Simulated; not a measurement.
**BSiH3 (triplet): PBE, r2SCAN, PBE0, B3LYP over vertical spin and charge gaps and displaced geometries, cc-pVDZ**

How well do these functionals follow the top wave-function level for BSiH3 (triplet) over vertical spin and charge gaps and displaced geometries?

Method: cc-pVDZ, all electrons in the functionals; program: unnamed code, Gaussian basis.

Plan: PBE, r2SCAN, PBE0, B3LYP, at charge 0, triplet; charge 0, singlet; charge 0, quintet; charge 1, doublet; charge 1, quartet; displaced geometry v1; displaced geometry v2.

23 further runs of the same task are left out: 3 for a known fault of the program, 7 that didn't finish, 13 set aside as unsound or not needed.

### 1 The system

The geometry is a PBE0/def2-TZVP stationary point (not a proven minimum).

5 atoms, charge 0, spin multiplicity 3.

Atoms are counted from 1 here; the program's logs count them from 0.

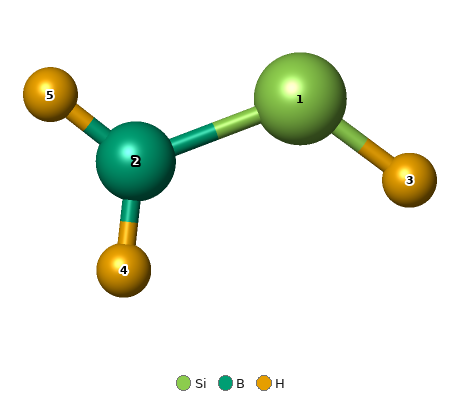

The structure; silicon green, boron teal, hydrogen amber; atoms are numbered from 1 in the order of the file.

No dispersion term is added. B3LYP takes the VWN-RPA correlation.

The geometry shown and the zero of energy belong to the point charge 0, triplet. The yardstick, UCCSDT(Q), and other wave-function levels (R restricted, U unrestricted, valence and pair active spaces) come from earlier runs.

### 2 PBE, charge 0, triplet

Contents of in.yaml:

```yaml
crystal:
  periodic: [false, false, false]
  atoms:
    - {symbol: Si, position_ang: [0.000000, -0.085926, 0.595821]}
    - {symbol: B, position_ang: [0.000000, 0.089951, -1.333031]}
    - {symbol: H, position_ang: [0.000000, 1.095005, 1.517690]}
    - {symbol: H, position_ang: [0.000000, 1.201588, -1.778382]}
    - {symbol: H, position_ang: [0.000000, -0.867120, -2.043536]}
basis:
  gaussian: {orbitals: cc-pVDZ}
magnetization: {spin_polarized: true, initial_magnetization: 2}
hamiltonian: {xc: {name: PBE}}
output: {orbitals: {seedname: orbitals}}
```

The run is started by

```console
> dft run in.yaml --threads 1 --pin off --events-out ev --progress --plain --max-ram 2393MiB
```

What it wrote, shortened:

```text
Functional definition: PBE
  name "PBE"
  cite "Perdew, Burke & Ernzerhof, Phys. Rev. Lett. 77, 3865 (1996) doi:10.1103/PhysRevLett.77.3865"
  parent pbe
[...]
566 factors; their error is unknown
[...]
mean field -8594.00267540 eV, -315.8237730969 hartree, gradient 9.3e-6 eV, S^2 2.002818; 0 other end points of the search recorded, 0 dependent functions left out
reference -8594.00270610 eV, -315.8237742249 hartree; 12, 10 occupied and 35, 37 virtual orbitals, 566 factors
Total energy: -8594.00270610 eV, -315.8237742249 hartree
```

Wall time 0.87 s (1 thread of Arm Neoverse V2, shared host).

From the report: ⟨S²⟩ of the determinant 2.003 (pure triplet: 2.00).

### 3 PBE, charge 0, singlet

Changes to in.yaml since step 2:

```diff
@@ -10,3 +10,3 @@
   gaussian: {orbitals: cc-pVDZ}
-magnetization: {spin_polarized: true, initial_magnetization: 2}
+magnetization: {spin_polarized: true, initial_magnetization: 0}
 hamiltonian: {xc: {name: PBE}}
```

Same command.

What it wrote, shortened:

```text
Functional definition: PBE
  name "PBE"
  cite "Perdew, Burke & Ernzerhof, Phys. Rev. Lett. 77, 3865 (1996) doi:10.1103/PhysRevLett.77.3865"
  parent pbe
[...]
566 factors; their error is unknown
[...]
mean field -8593.75662234 eV, -315.8147308134 hartree, gradient 2.6e-6 eV, S^2 1.005646; 11 other end points of the search recorded, 0 dependent functions left out
reference -8593.75665195 eV, -315.8147319017 hartree; 11, 11 occupied and 36, 36 virtual orbitals, 566 factors
Total energy: -8593.75665195 eV, -315.8147319017 hartree
```

Wall time 7 s (1 thread of Arm Neoverse V2, shared host).

From the report: ⟨S²⟩ of the determinant 1.006 (pure singlet: 0.00). The determinant is far from a pure spin state, so its energy mixes those of several spin states (harmless only where they are near-degenerate, as at dissociation).

From charge 0, triplet: +23.7 kJ/mol.

### 4 PBE, charge 0, quintet

Changes to in.yaml since step 3:

```diff
@@ -10,3 +10,3 @@
   gaussian: {orbitals: cc-pVDZ}
-magnetization: {spin_polarized: true, initial_magnetization: 0}
+magnetization: {spin_polarized: true, initial_magnetization: 4}
 hamiltonian: {xc: {name: PBE}}
```

Same command.

What it wrote, shortened:

```text
Functional definition: PBE
  name "PBE"
  cite "Perdew, Burke & Ernzerhof, Phys. Rev. Lett. 77, 3865 (1996) doi:10.1103/PhysRevLett.77.3865"
  parent pbe
[...]
566 factors; their error is unknown
[...]
mean field -8588.95099953 eV, -315.6381274326 hartree, gradient 2.8e-5 eV, S^2 6.004080; 6 other end points of the search recorded, 0 dependent functions left out
reference -8588.95103154 eV, -315.6381286089 hartree; 13, 9 occupied and 34, 38 virtual orbitals, 566 factors
Total energy: -8588.95103154 eV, -315.6381286089 hartree
```

It took 2.6 s on 1 thread of Arm Neoverse V2, shared host.

From the report: ⟨S²⟩ of the determinant 6.004 (pure quintet: 6.00).

From charge 0, triplet: +487.4 kJ/mol.

### 5 PBE, charge 1, doublet

Changes to in.yaml since step 4:

```diff
@@ -10,3 +10,4 @@
   gaussian: {orbitals: cc-pVDZ}
-magnetization: {spin_polarized: true, initial_magnetization: 4}
+total_charge: 1
+magnetization: {spin_polarized: true, initial_magnetization: 1}
 hamiltonian: {xc: {name: PBE}}
```

The command is unchanged.

What it wrote, shortened:

```text
Functional definition: PBE
  name "PBE"
  cite "Perdew, Burke & Ernzerhof, Phys. Rev. Lett. 77, 3865 (1996) doi:10.1103/PhysRevLett.77.3865"
  parent pbe
[...]
566 factors; their error is unknown
[...]
mean field -8585.16329064 eV, -315.4989316982 hartree, gradient 9.0e-7 eV, S^2 0.751548; 4 other end points of the search recorded, 0 dependent functions left out
reference -8585.16332132 eV, -315.4989328258 hartree; 11, 10 occupied and 36, 37 virtual orbitals, 566 factors
Total energy: -8585.16332132 eV, -315.4989328258 hartree
```

Wall time 3.3 s (1 thread of Arm Neoverse V2, shared host).

From the report: ⟨S²⟩ of the determinant 0.752 (pure doublet: 0.75).

From charge 0, triplet: +852.9 kJ/mol.

### 6 PBE, charge 1, quartet

Changes to in.yaml since step 5:

```diff
@@ -11,3 +11,3 @@
 total_charge: 1
-magnetization: {spin_polarized: true, initial_magnetization: 1}
+magnetization: {spin_polarized: true, initial_magnetization: 3}
 hamiltonian: {xc: {name: PBE}}
```

The command is unchanged.

What it wrote, shortened:

```text
Functional definition: PBE
  name "PBE"
  cite "Perdew, Burke & Ernzerhof, Phys. Rev. Lett. 77, 3865 (1996) doi:10.1103/PhysRevLett.77.3865"
  parent pbe
[...]
566 factors; their error is unknown
[...]
mean field -8583.05697379 eV, -315.4215259817 hartree, gradient 2.5e-5 eV, S^2 3.752459; 3 other end points of the search recorded, 0 dependent functions left out
reference -8583.05700486 eV, -315.4215271237 hartree; 12, 9 occupied and 35, 38 virtual orbitals, 566 factors
Total energy: -8583.05700486 eV, -315.4215271237 hartree
```

Wall time 1.5 s (1 thread of Arm Neoverse V2, shared host).

From the report: ⟨S²⟩ of the determinant 3.752 (pure quartet: 3.75).

From charge 0, triplet: +1056.1 kJ/mol.

### 7 PBE, displaced geometry v1

Contents of in.yaml:

```yaml
crystal:
  periodic: [false, false, false]
  atoms:
    - {symbol: Si, position_ang: [0.002777, -0.082245, 0.602380]}
    - {symbol: B, position_ang: [0.001943, 0.077489, -1.337625]}
    - {symbol: H, position_ang: [0.049907, 1.141853, 1.470483]}
    - {symbol: H, position_ang: [-0.052869, 1.185622, -1.795787]}
    - {symbol: H, position_ang: [-0.095254, -0.866907, -2.112430]}
basis:
  gaussian: {orbitals: cc-pVDZ}
magnetization: {spin_polarized: true, initial_magnetization: 2}
hamiltonian: {xc: {name: PBE}}
output: {orbitals: {seedname: orbitals}}
```

The command is unchanged.

What it wrote, shortened:

```text
Functional definition: PBE
  name "PBE"
  cite "Perdew, Burke & Ernzerhof, Phys. Rev. Lett. 77, 3865 (1996) doi:10.1103/PhysRevLett.77.3865"
  parent pbe
[...]
566 factors; their error is unknown
[...]
mean field -8593.99140828 eV, -315.8233590376 hartree, gradient 2.3e-5 eV, S^2 2.002813; 0 other end points of the search recorded, 0 dependent functions left out
reference -8593.99143941 eV, -315.8233601816 hartree; 12, 10 occupied and 35, 37 virtual orbitals, 566 factors
Total energy: -8593.99143941 eV, -315.8233601816 hartree
```

It took 0.87 s on 1 thread of Arm Neoverse V2, shared host.

From the report: ⟨S²⟩ of the determinant 2.003 (pure triplet: 2.00).

From charge 0, triplet: +1.1 kJ/mol.

### 8 PBE, displaced geometry v2

Contents of in.yaml:

```yaml
crystal:
  periodic: [false, false, false]
  atoms:
    - {symbol: Si, position_ang: [0.047367, -0.083233, 0.594182]}
    - {symbol: B, position_ang: [-0.117507, 0.101018, -1.323076]}
    - {symbol: H, position_ang: [-0.040886, 1.073648, 1.519465]}
    - {symbol: H, position_ang: [0.042222, 1.124961, -1.758393]}
    - {symbol: H, position_ang: [-0.060836, -0.962880, -2.126430]}
basis:
  gaussian: {orbitals: cc-pVDZ}
magnetization: {spin_polarized: true, initial_magnetization: 2}
hamiltonian: {xc: {name: PBE}}
output: {orbitals: {seedname: orbitals}}
```

The command is unchanged.

What it wrote, shortened:

```text
Functional definition: PBE
  name "PBE"
  cite "Perdew, Burke & Ernzerhof, Phys. Rev. Lett. 77, 3865 (1996) doi:10.1103/PhysRevLett.77.3865"
  parent pbe
[...]
566 factors; their error is unknown
[...]
mean field -8593.68893196 eV, -315.8122432380 hartree, gradient 2.6e-5 eV, S^2 2.003105; 0 other end points of the search recorded, 0 dependent functions left out
reference -8593.68896326 eV, -315.8122443884 hartree; 12, 10 occupied and 35, 37 virtual orbitals, 566 factors
Total energy: -8593.68896326 eV, -315.8122443884 hartree
```

Wall time 0.87 s (1 thread of Arm Neoverse V2, shared host).

From the report: ⟨S²⟩ of the determinant 2.003 (pure triplet: 2.00).

From charge 0, triplet: +30.3 kJ/mol.

### 9 r2SCAN, charge 0, triplet

Contents of in.yaml:

```yaml
crystal:
  periodic: [false, false, false]
  atoms:
    - {symbol: Si, position_ang: [0.000000, -0.085926, 0.595821]}
    - {symbol: B, position_ang: [0.000000, 0.089951, -1.333031]}
    - {symbol: H, position_ang: [0.000000, 1.095005, 1.517690]}
    - {symbol: H, position_ang: [0.000000, 1.201588, -1.778382]}
    - {symbol: H, position_ang: [0.000000, -0.867120, -2.043536]}
basis:
  gaussian: {orbitals: cc-pVDZ}
magnetization: {spin_polarized: true, initial_magnetization: 2}
hamiltonian: {xc: {name: r2SCAN}}
output: {forces: true}
```

The command is unchanged.

What it wrote:

```text
Functional definition: r2SCAN
  name "r2SCAN"
  cite "Furness, Kaplan, Ning, Perdew & Sun, J. Phys. Chem. Lett. 11, 8208 (2020) doi:10.1021/acs.jpclett.0c02405"
  cite "Furness, Kaplan, Ning, Perdew & Sun, J. Phys. Chem. Lett. 11, 9248 (2020) doi:10.1021/acs.jpclett.0c03077"
  parent r2scan
  parameter k0 = 0.174
  parameter k1 = 0.065
  parameter a1 = 4.9479
  exchange = r2scan_x(k0 = k0, k1 = k1, a1 = a1)
  correlation = r2scan_c
566 factors; their error is unknown
mean field evaluation 1: about -8594.7006 eV, gradient 2.0e1 eV
mean field evaluation 2: about -8587.8993 eV, gradient 3.2e1 eV
mean field evaluation 4: about -8598.2203 eV, gradient 1.2e0 eV
mean field evaluation 8: about -8598.2386 eV, gradient 3.2e-2 eV
mean field evaluation 16: about -8598.2188 eV, gradient 9.5e-5 eV
mean field -8598.21879267 eV, -315.9787125487 hartree, gradient 1.3e-5 eV, S^2 2.005710; 0 other end points of the search recorded, 0 dependent functions left out
the calculation of the forces begins
reference -8598.21880282 eV, -315.9787129215 hartree; 12, 10 occupied and 35, 37 virtual orbitals, 566 factors
Total energy: -8598.21880282 eV, -315.9787129215 hartree
Atom 0 at     0.000000    -0.085926     0.595821 Å, force    -0.000000    -0.161347     0.092439 eV/Å
Atom 1 at     0.000000     0.089951    -1.333031 Å, force     0.000000    -0.039773     0.068758 eV/Å
Atom 2 at     0.000000     1.095005     1.517690 Å, force     0.000000     0.157292     0.139205 eV/Å
Atom 3 at     0.000000     1.201588    -1.778382 Å, force    -0.000000     0.268751    -0.113043 eV/Å
Atom 4 at     0.000000    -0.867120    -2.043536 Å, force     0.000000    -0.224923    -0.187358 eV/Å
Dipole moment:     0.000000    -0.002757     0.158260 e Å
```

It took 2.3 s on 1 thread of Arm Neoverse V2, shared host.

From the report: ⟨S²⟩ of the determinant 2.006 (pure triplet: 2.00).

### 10 r2SCAN, charge 0, singlet

Changes to in.yaml since step 9:

```diff
@@ -10,3 +10,3 @@
   gaussian: {orbitals: cc-pVDZ}
-magnetization: {spin_polarized: true, initial_magnetization: 2}
+magnetization: {spin_polarized: true, initial_magnetization: 0}
 hamiltonian: {xc: {name: r2SCAN}}
```

Launched as before.

What it wrote:

```text
Functional definition: r2SCAN
  name "r2SCAN"
  cite "Furness, Kaplan, Ning, Perdew & Sun, J. Phys. Chem. Lett. 11, 8208 (2020) doi:10.1021/acs.jpclett.0c02405"
  cite "Furness, Kaplan, Ning, Perdew & Sun, J. Phys. Chem. Lett. 11, 9248 (2020) doi:10.1021/acs.jpclett.0c03077"
  parent r2scan
  parameter k0 = 0.174
  parameter k1 = 0.065
  parameter a1 = 4.9479
  exchange = r2scan_x(k0 = k0, k1 = k1, a1 = a1)
  correlation = r2scan_c
566 factors; their error is unknown
mean field evaluation 1: about -8587.4449 eV, gradient 3.2e1 eV
mean field evaluation 2: about -8535.6496 eV, gradient 6.3e1 eV
mean field evaluation 4: about -8596.0908 eV, gradient 7.6e0 eV
mean field evaluation 8: about -8595.8342 eV, gradient 9.5e0 eV
mean field evaluation 16: about -8597.8872 eV, gradient 1.1e0 eV
mean field evaluation 32: about -8597.9835 eV, gradient 2.0e-5 eV
mean field evaluation 64: about -8596.7497 eV, gradient 1.4e-4 eV
mean field evaluation 96: about -8597.9610 eV, gradient 5.9e-1 eV
mean field -8597.98351217 eV, -315.9700661498 hartree, gradient 5.8e-6 eV, S^2 1.011740; 6 other end points of the search recorded, 0 dependent functions left out
the calculation of the forces begins
reference -8597.98352205 eV, -315.9700665128 hartree; 11, 11 occupied and 36, 36 virtual orbitals, 566 factors
Total energy: -8597.98352205 eV, -315.9700665128 hartree
Atom 0 at     0.000000    -0.085926     0.595821 Å, force    -0.000000    -0.137583    -0.049808 eV/Å
Atom 1 at     0.000000     0.089951    -1.333031 Å, force    -0.000000    -0.141939     0.073568 eV/Å
Atom 2 at     0.000000     1.095005     1.517690 Å, force     0.000000     0.190960     0.183897 eV/Å
Atom 3 at     0.000000     1.201588    -1.778382 Å, force    -0.000000     0.332275    -0.042612 eV/Å
Atom 4 at     0.000000    -0.867120    -2.043536 Å, force     0.000000    -0.243713    -0.165045 eV/Å
Dipole moment:     0.000000     0.007774     0.191157 e Å
```

It took 16 s on 1 thread of Arm Neoverse V2, shared host.

From the report: ⟨S²⟩ of the determinant 1.012 (pure singlet: 0.00). The determinant is far from a pure spin state, so its energy mixes those of several spin states (harmless only where they are near-degenerate, as at dissociation).

From charge 0, triplet: +22.7 kJ/mol.

### 11 r2SCAN, charge 0, quintet

Changes to in.yaml since step 10:

```diff
@@ -10,3 +10,3 @@
   gaussian: {orbitals: cc-pVDZ}
-magnetization: {spin_polarized: true, initial_magnetization: 0}
+magnetization: {spin_polarized: true, initial_magnetization: 4}
 hamiltonian: {xc: {name: r2SCAN}}
```

Same command.

What it wrote:

```text
Functional definition: r2SCAN
  name "r2SCAN"
  cite "Furness, Kaplan, Ning, Perdew & Sun, J. Phys. Chem. Lett. 11, 8208 (2020) doi:10.1021/acs.jpclett.0c02405"
  cite "Furness, Kaplan, Ning, Perdew & Sun, J. Phys. Chem. Lett. 11, 9248 (2020) doi:10.1021/acs.jpclett.0c03077"
  parent r2scan
  parameter k0 = 0.174
  parameter k1 = 0.065
  parameter a1 = 4.9479
  exchange = r2scan_x(k0 = k0, k1 = k1, a1 = a1)
  correlation = r2scan_c
566 factors; their error is unknown
mean field evaluation 1: about -8590.8254 eV, gradient 1.7e1 eV
mean field evaluation 2: about -8584.9726 eV, gradient 2.7e1 eV
mean field evaluation 4: about -8593.1856 eV, gradient 2.5e0 eV
mean field evaluation 8: about -8593.2497 eV, gradient 1.5e-1 eV
mean field evaluation 16: about -8593.2313 eV, gradient 3.0e-4 eV
mean field evaluation 32: about -8591.1163 eV, gradient 9.7e0 eV
mean field -8593.23134908 eV, -315.7954273773 hartree, gradient 4.4e-5 eV, S^2 6.008865; 3 other end points of the search recorded, 0 dependent functions left out
the calculation of the forces begins
reference -8593.23135939 eV, -315.7954277561 hartree; 13, 9 occupied and 34, 38 virtual orbitals, 566 factors
Total energy: -8593.23135939 eV, -315.7954277561 hartree
Atom 0 at     0.000000    -0.085926     0.595821 Å, force    -0.000000    -1.737740     2.440603 eV/Å
Atom 1 at     0.000000     0.089951    -1.333031 Å, force     0.000000     2.122941    -3.430898 eV/Å
Atom 2 at     0.000000     1.095005     1.517690 Å, force     0.000000     0.641146    -0.193448 eV/Å
Atom 3 at     0.000000     1.201588    -1.778382 Å, force    -0.000000     0.570082     0.537951 eV/Å
Atom 4 at     0.000000    -0.867120    -2.043536 Å, force     0.000000    -1.596429     0.645791 eV/Å
Dipole moment:     0.000000     0.020638     0.287049 e Å
```

Wall time 3.9 s (1 thread of Arm Neoverse V2, shared host).

From the report: ⟨S²⟩ of the determinant 6.009 (pure quintet: 6.00).

From charge 0, triplet: +481.2 kJ/mol.

### 12 r2SCAN, charge 1, doublet

Changes to in.yaml since step 11:

```diff
@@ -10,4 +10,4 @@
   gaussian: {orbitals: cc-pVDZ}
-magnetization: {spin_polarized: true, initial_magnetization: 4}
+total_charge: 1
+magnetization: {spin_polarized: true, initial_magnetization: 1}
 hamiltonian: {xc: {name: r2SCAN}}
-output: {forces: true}
```

Same command.

What it wrote, shortened:

```text
Functional definition: r2SCAN
  name "r2SCAN"
  cite "Furness, Kaplan, Ning, Perdew & Sun, J. Phys. Chem. Lett. 11, 8208 (2020) doi:10.1021/acs.jpclett.0c02405"
  cite "Furness, Kaplan, Ning, Perdew & Sun, J. Phys. Chem. Lett. 11, 9248 (2020) doi:10.1021/acs.jpclett.0c03077"
  parent r2scan
[...]
566 factors; their error is unknown
[...]
mean field -8589.27662598 eV, -315.6500939839 hartree, gradient 2.4e-6 eV, S^2 0.753335; 5 other end points of the search recorded, 0 dependent functions left out
reference -8589.27663648 eV, -315.6500943697 hartree; 11, 10 occupied and 36, 37 virtual orbitals, 566 factors
Total energy: -8589.27663648 eV, -315.6500943697 hartree
```

It took 8 s on 1 thread of Arm Neoverse V2, shared host.

From the report: ⟨S²⟩ of the determinant 0.753 (pure doublet: 0.75).

From charge 0, triplet: +862.8 kJ/mol.

### 13 r2SCAN, charge 1, quartet

Changes to in.yaml since step 12:

```diff
@@ -11,3 +11,4 @@
 total_charge: 1
-magnetization: {spin_polarized: true, initial_magnetization: 1}
+magnetization: {spin_polarized: true, initial_magnetization: 3}
 hamiltonian: {xc: {name: r2SCAN}}
+output: {forces: true}
```

Launched as before.

What it wrote:

```text
Functional definition: r2SCAN
  name "r2SCAN"
  cite "Furness, Kaplan, Ning, Perdew & Sun, J. Phys. Chem. Lett. 11, 8208 (2020) doi:10.1021/acs.jpclett.0c02405"
  cite "Furness, Kaplan, Ning, Perdew & Sun, J. Phys. Chem. Lett. 11, 9248 (2020) doi:10.1021/acs.jpclett.0c03077"
  parent r2scan
  parameter k0 = 0.174
  parameter k1 = 0.065
  parameter a1 = 4.9479
  exchange = r2scan_x(k0 = k0, k1 = k1, a1 = a1)
  correlation = r2scan_c
566 factors; their error is unknown
mean field evaluation 1: about -8580.6647 eV, gradient 2.6e1 eV
mean field evaluation 2: about -8554.6955 eV, gradient 5.3e1 eV
mean field evaluation 4: about -8586.9654 eV, gradient 4.7e0 eV
mean field evaluation 8: about -8587.2055 eV, gradient 1.2e-1 eV
mean field evaluation 16: about -8587.1858 eV, gradient 8.7e-4 eV
mean field evaluation 32: about -8587.1858 eV, gradient 1.0e-5 eV
mean field -8587.18576914 eV, -315.5732564122 hartree, gradient 4.7e-5 eV, S^2 3.755448; 3 other end points of the search recorded, 0 dependent functions left out
the calculation of the forces begins
reference -8587.18577995 eV, -315.5732568097 hartree; 12, 9 occupied and 35, 38 virtual orbitals, 566 factors
Total energy: -8587.18577995 eV, -315.5732568097 hartree
Atom 0 at     0.000000    -0.085926     0.595821 Å, force    -0.000000    -2.146247     0.982265 eV/Å
Atom 1 at     0.000000     0.089951    -1.333031 Å, force     0.000000     2.128631    -2.202909 eV/Å
Atom 2 at     0.000000     1.095005     1.517690 Å, force     0.000000     1.080913    -0.012797 eV/Å
Atom 3 at     0.000000     1.201588    -1.778382 Å, force    -0.000000     0.519950     0.580575 eV/Å
Atom 4 at     0.000000    -0.867120    -2.043536 Å, force     0.000000    -1.583246     0.652867 eV/Å
Dipole moment:     0.000000     0.077505     0.008130 e Å
```

Wall time 3.9 s (1 thread of Arm Neoverse V2, shared host).

From the report: ⟨S²⟩ of the determinant 3.755 (pure quartet: 3.75).

From charge 0, triplet: +1064.5 kJ/mol.

### 14 r2SCAN, displaced geometry v1

Contents of in.yaml:

```yaml
crystal:
  periodic: [false, false, false]
  atoms:
    - {symbol: Si, position_ang: [0.002777, -0.082245, 0.602380]}
    - {symbol: B, position_ang: [0.001943, 0.077489, -1.337625]}
    - {symbol: H, position_ang: [0.049907, 1.141853, 1.470483]}
    - {symbol: H, position_ang: [-0.052869, 1.185622, -1.795787]}
    - {symbol: H, position_ang: [-0.095254, -0.866907, -2.112430]}
basis:
  gaussian: {orbitals: cc-pVDZ}
magnetization: {spin_polarized: true, initial_magnetization: 2}
hamiltonian: {xc: {name: r2SCAN}}
```

Launched as before.

What it wrote, shortened:

```text
Functional definition: r2SCAN
  name "r2SCAN"
  cite "Furness, Kaplan, Ning, Perdew & Sun, J. Phys. Chem. Lett. 11, 8208 (2020) doi:10.1021/acs.jpclett.0c02405"
  cite "Furness, Kaplan, Ning, Perdew & Sun, J. Phys. Chem. Lett. 11, 9248 (2020) doi:10.1021/acs.jpclett.0c03077"
  parent r2scan
[...]
566 factors; their error is unknown
[...]
mean field -8598.20021729 eV, -315.9780299160 hartree, gradient 2.2e-5 eV, S^2 2.005667; 0 other end points of the search recorded, 0 dependent functions left out
reference -8598.20022747 eV, -315.9780302901 hartree; 12, 10 occupied and 35, 37 virtual orbitals, 566 factors
Total energy: -8598.20022747 eV, -315.9780302901 hartree
```

Wall time 2 s (1 thread of Arm Neoverse V2, shared host).

From the report: ⟨S²⟩ of the determinant 2.006 (pure triplet: 2.00).

From charge 0, triplet: +1.8 kJ/mol.

(Continued in part 2 of 3.)
